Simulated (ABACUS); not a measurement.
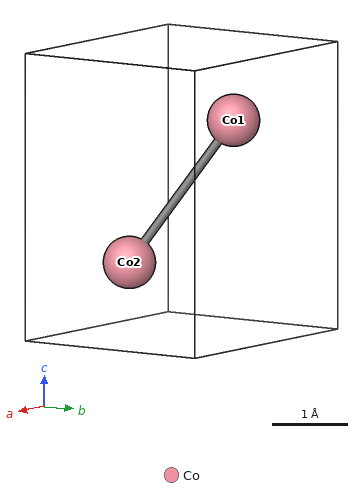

The structure as given in the input (ball-and-stick view of the cell of the calculation, seen at an oblique angle; atoms are numbered from 1 in the order of the input).

## Single-point calculation at one volume of an equation of state, with input and output: Co (part 1 of 2)

- system: Co (P-3m1, 2 atoms in the cell)
- method: Kohn-Sham DFT of a periodic cell, PBE, PseudoDojo NC SR 0.4.1 PBE standard, spin-polarised (ABACUS 3.10.1)

The structure derives from a Materials Project entry. It belongs to a series of runs on one base structure; here: volume scaled by 0.96.

### The program's output
```
ABACUS v3.10.1

               Atomic-orbital Based Ab-initio Computation at UStc

 ------------------------------------------------------------------------------------

 READING GENERAL INFORMATION
                           global_out_dir = OUT.Co/
                           global_in_card = INPUT
                               pseudo_dir = ./
                              orbital_dir =
                                    DSIZE = 4
                                    GSIZE = 1

 READING UNITCELL INFORMATION
                                    ntype = 1
                  lattice constant (Bohr) = 1.88973
              lattice constant (Angstrom) = 1

 READING ATOM TYPE 1
                               atom label = Co
                      L=0, number of zeta = 1
                      L=1, number of zeta = 1
                      L=2, number of zeta = 1
             number of atom for this type = 2
               magnetization of element 1 = 2

                        TOTAL ATOM NUMBER = 2
DIRECT COORDINATES
    atom                   x                   y                   z     mag                  vx                  vy                  vz
taud_Co1            0.3333333333        0.6666666667        0.7401390000  2.0000        0.0000000000        0.0000000000        0.0000000000
taud_Co2            0.6666666667        0.3333333333        0.2598610000  2.0000        0.0000000000        0.0000000000        0.0000000000

                          Volume (Bohr^3) = 141.044
                             Volume (A^3) = 20.9006

 Lattice vectors: (Cartesian coordinate: in unit of a_0)
             +2.45375                  +0                  +0
             -1.22687            +2.12501                  +0
                   +0                  +0            +4.00837
 Reciprocal vectors: (Cartesian coordinate: in unit of 2 pi/a_0)
             +0.40754           +0.235293                  -0
                   -0           +0.470586                  -0
                   +0                  -0           +0.249478
 The esolver type has been set to : ksdft_pw

                PAO radial cut off (Bohr) = 10

 Read in pseudopotential file is Co.upf
                     pseudopotential type = NC
          exchange-correlation functional = PBE
                 nonlocal core correction = 1
                        valence electrons = 17
                                     lmax = 2
                           number of zeta = 4
                     number of projectors = 6
                           L of projector = 0
                           L of projector = 0
                           L of projector = 1
                           L of projector = 1
                           L of projector = 2
                           L of projector = 2
     initial pseudo atomic orbital number = 20
 The readin total magnetization is 4

 SETUP THE ELECTRONS NUMBER
            electron number of element Co = 17
      total electron number of element Co = 34
            AUTOSET number of electrons:  = 34
                           occupied bands = 17
                                   NBANDS = 23
                                   NLOCAL = 18

%%%%%%%%%%%%%%%%%%%%%%%%%%%%%%%%%%%%%%%%%%%%%%%%%%%%%%%%%%%%%%%%%%%%%%%%%%%%%%%%%%%%%%%%%%%%%%%%%%%%%%%%%%
 Warning: the number of valence electrons in pseudopotential > 9 for Co: [Ar] 3d7 4s2
 Pseudopotentials with additional electrons can yield (more) accurate outcomes, but may be less efficient.
 If you're confident that your chosen pseudopotential is appropriate, you can safely ignore this warning.
%%%%%%%%%%%%%%%%%%%%%%%%%%%%%%%%%%%%%%%%%%%%%%%%%%%%%%%%%%%%%%%%%%%%%%%%%%%%%%%%%%%%%%%%%%%%%%%%%%%%%%%%%%

 SETUP THE PLANE WAVE BASIS
 energy cutoff for charge/potential (unit:Ry) = 388
            fft grid for charge/potential = [ 30, 30, 48 ]
                        fft grid division = [ 1, 1, 1 ]
        big fft grid for charge/potential = [ 30, 30, 48 ]
                                     nbxx = 43200
                                     nrxx = 43200

 SETUP PLANE WAVES FOR CHARGE/POTENTIAL
                    number of plane waves = 18317
                         number of sticks = 583

 PARALLEL PW FOR CHARGE/POTENTIAL
     PROC   COLUMNS(POT)             PW
        1            583          18317
 --------------- sum -------------------
        1            583          18317
                            number of |g| = 935
                                  max |g| = 35.0911
                                  min |g| = 0

----------- Double Check Mixing Parameters Begin ------------
mixing_type: broyden
mixing_beta: 0.4
mixing_gg0: 1
mixing_gg0_min: 0.1
mixing_beta_mag: 1.6
mixing_gg0_mag: 0
mixing_ndim: 8
----------- Double Check Mixing Parameters End ------------

 LATTICE VECTORS: (CARTESIAN COORDINATE: IN UNIT OF A0)
             +2.45375                  +0                  +0
             -1.22687            +2.12501                  +0
                   +0                  +0            +4.00837
                       right hand lattice = 1
                                   NORM_A = 2.45375
                                   NORM_B = 2.45375
                                   NORM_C = 4.00837
                           ALPHA (DEGREE) = 90
                           BETA  (DEGREE) = 90
                           GAMMA (DEGREE) = 120

 The lattice vectors have been changed (STRU_SIMPLE.cif)

(for optimal symmetric configuration:)
                             BRAVAIS TYPE = 4
                     BRAVAIS LATTICE NAME = 04. Hexagonal cell
                                    ibrav = 4
                                    IBRAV = 4
                                  BRAVAIS = HEXAGONAL CELL
                       LATTICE CONSTANT A = 2.45375
                                C/A RATIO = 1.63357
Original cell was already a primitive cell.
                        ROTATION MATRICES = 24
              PURE POINT GROUP OPERATIONS = 12
                   SPACE GROUP OPERATIONS = 12
                                       C2 = 3
                                       C3 = 2
                                       C4 = 0
                                       C6 = 0
                                       S1 = 3
                                       S3 = 0
                                       S4 = 0
                                       S6 = 2
                              POINT GROUP = D_3d
                                       C2 = 3
                                       C3 = 2
                                       C4 = 0
                                       C6 = 0
                                       S1 = 3
                                       S3 = 0
                                       S4 = 0
                                       S6 = 2
               POINT GROUP IN SPACE GROUP = D_3d

 SETUP K-POINTS
                                    nspin = 2
                   Input type of k points = Monkhorst-Pack(Gamma)
                                   nkstot = 1008
                       right hand lattice = 1
(for reciprocal lattice: )
                             BRAVAIS TYPE = 4
                     BRAVAIS LATTICE NAME = 04. Hexagonal cell
                                    ibrav = 4
                       right hand lattice = 1
(for k-lattice: )
                             BRAVAIS TYPE = 4
                     BRAVAIS LATTICE NAME = 04. Hexagonal cell
                                    ibrav = 4
                       right hand lattice = 1
                        ROTATION MATRICES = 24
                               nkstot_ibz = 112
K-POINTS REDUCTION ACCORDING TO SYMMETRY
     IBZ    DIRECT_X    DIRECT_Y    DIRECT_Z  WEIGHT  ibz2bz
       1  0.00000000  0.00000000  0.00000000  0.0010       0
       2 -0.08333333  0.08333333  0.00000000  0.0060       1
       3 -0.16666667  0.16666667  0.00000000  0.0060       2
       4 -0.25000000  0.25000000  0.00000000  0.0060       3
       5 -0.33333333  0.33333333  0.00000000  0.0060       4
       6 -0.41666667  0.41666667  0.00000000  0.0060       5
       7  0.50000000  0.50000000  0.00000000  0.0030       6
       8 -0.08333333  0.16666667  0.00000000  0.0060      13
       9 -0.16666667  0.25000000  0.00000000  0.0119      14
      10 -0.25000000  0.33333333  0.00000000  0.0119      15
      11 -0.33333333  0.41666667  0.00000000  0.0119      16
      12  0.50000000  0.41666667  0.00000000  0.0119      17
      13 -0.16666667  0.33333333  0.00000000  0.0060      26
      14 -0.25000000  0.41666667  0.00000000  0.0119      27
      15  0.50000000  0.33333333  0.00000000  0.0119      28
      16  0.41666667  0.41666667  0.00000000  0.0060      29
      17  0.50000000  0.25000000  0.00000000  0.0060      39
      18  0.41666667  0.33333333  0.00000000  0.0119      40
      19  0.33333333  0.33333333  0.00000000  0.0020      52
      20  0.00000000  0.00000000  0.14285714  0.0020     144
      21 -0.08333333  0.08333333  0.14285714  0.0060     145
      22 -0.16666667  0.16666667  0.14285714  0.0060     146
      23 -0.25000000  0.25000000  0.14285714  0.0060     147
      24 -0.33333333  0.33333333  0.14285714  0.0060     148
      25 -0.41666667  0.41666667  0.14285714  0.0060     149
      26  0.50000000  0.50000000  0.14285714  0.0060     150
      27  0.41666667 -0.41666667  0.14285714  0.0060     151
      28  0.33333333 -0.33333333  0.14285714  0.0060     152
      29  0.25000000 -0.25000000  0.14285714  0.0060     153
      30  0.16666667 -0.16666667  0.14285714  0.0060     154
[... 82 further k points ...]

                               nkstot now = 112
[... K-POINTS DIRECT COORDINATES: 112 rows ...]

           k-point number in this process = 28
       minimum distributed K point number = 28
[... stars of the k points ...]
                             nks(nspin=2) = 56
                          nkstot(nspin=2) = 224

[... K-POINTS CARTESIAN COORDINATES: 56 rows ...]

[... K-POINTS DIRECT COORDINATES: 56 rows ...]

 SETUP PLANE WAVES FOR WAVE FUNCTIONS
     energy cutoff for wavefunc (unit:Ry) = 97
              fft grid for wave functions = [ 30, 30, 48 ]
                    number of plane waves = 3357
                         number of sticks = 187

 PARALLEL PW FOR WAVE FUNCTIONS
     PROC   COLUMNS(POT)             PW
        1            187           3357
 --------------- sum -------------------
        1            187           3357

 SETUP NONLOCAL PSEUDOPOTENTIALS IN PLANE WAVE BASIS
 Co non-local projectors:
 projector 1 L=0
 projector 2 L=0
 projector 3 L=1
 projector 4 L=1
 projector 5 L=2
 projector 6 L=2
      TOTAL NUMBER OF NONLOCAL PROJECTORS = 36

 Init Non-Local PseudoPotential table :
 Init Non-Local-Pseudopotential done.

                                     npwx = 2297

 Make real space PAO into reciprocal space.
       max mesh points in Pseudopotential = 1001
     dq(describe PAO in reciprocal space) = 0.01
                                    max q = 1186

 number of pseudo atomic orbitals for Co is 4
WARNING: norm of atomic wavefunction # 4 of atomic type Co is 0.999928, renormalized

 -------------------------------------------
 SELF-CONSISTENT
 -------------------------------------------
                                 init_chg = atomic

 PW ALGORITHM --------------- ION=   1  ELEC=   1--------------------------------
 Notice: Threshold on eigenvalues was too large.
 hsover_error=0.34 > DRHO=0.0398715
 Origin diag ethr = 0.01
 New diag ethr = 0.000117269
          total magnetism (Bohr mag/cell) = 3.24055
       absolute magnetism (Bohr mag/cell) = 3.31495
                        nelec for spin up = 18.6203
                      nelec for spin down = 15.3797

 Density error is 0.0409174718187
                          Error Threshold = 0.000117268986979
----------------------------------------------------------
     Energy           Rydberg                 eV
----------------------------------------------------------
 E_KohnSham     -612.1328800975      -8328.4951024770
 E_Harris       -614.2446549189      -8357.2272729411
 E_Fermi        1.4940639492         20.3277828853
----------------------------------------------------------

 PW ALGORITHM --------------- ION=   1  ELEC=   2--------------------------------
          total magnetism (Bohr mag/cell) = 3.15625574242
       absolute magnetism (Bohr mag/cell) = 3.52559121759
                        nelec for spin up = 18.5781278712
                      nelec for spin down = 15.4218721288

 Density error is 0.00882174790315
                          Error Threshold = 0.000120345505349
----------------------------------------------------------
     Energy           Rydberg                 eV
----------------------------------------------------------
 E_KohnSham     -612.1439025443      -8328.6450705592
 E_Harris       -611.7032280392      -8322.6493863269
 E_Fermi        1.4714866233         20.0206026077
----------------------------------------------------------

 PW ALGORITHM --------------- ION=   1  ELEC=   3--------------------------------
          total magnetism (Bohr mag/cell) = 3.21803400752
       absolute magnetism (Bohr mag/cell) = 3.55056991067
                        nelec for spin up = 18.6090170038
                      nelec for spin down = 15.3909829962

 Density error is 0.00033448504812
                          Error Threshold = 2.59463173622e-05
----------------------------------------------------------
     Energy           Rydberg                 eV
----------------------------------------------------------
 E_KohnSham     -612.1442576240      -8328.6499016664
 E_Harris       -612.0649055520      -8327.5702613388
 E_Fermi        1.4762958080         20.0860349217
----------------------------------------------------------

 PW ALGORITHM --------------- ION=   1  ELEC=   4--------------------------------
          total magnetism (Bohr mag/cell) = 3.23325478205
       absolute magnetism (Bohr mag/cell) = 3.56420982388
                        nelec for spin up = 18.616627391
                      nelec for spin down = 15.383372609

 Density error is 8.75298825352e-05
                          Error Threshold = 9.83779553295e-07
----------------------------------------------------------
     Energy           Rydberg                 eV
----------------------------------------------------------
 E_KohnSham     -612.1442980499      -8328.6504516885
 E_Harris       -612.1789613335      -8329.1220698574
 E_Fermi        1.4778716636         20.1074755372
----------------------------------------------------------

 PW ALGORITHM --------------- ION=   1  ELEC=   5--------------------------------
          total magnetism (Bohr mag/cell) = 3.23069240475
       absolute magnetism (Bohr mag/cell) = 3.56703569712
                        nelec for spin up = 18.6153462024
                      nelec for spin down = 15.3846537976
```

Launch command: `OMP_NUM_THREADS=1 mpirun -np 4 abacus > log`.
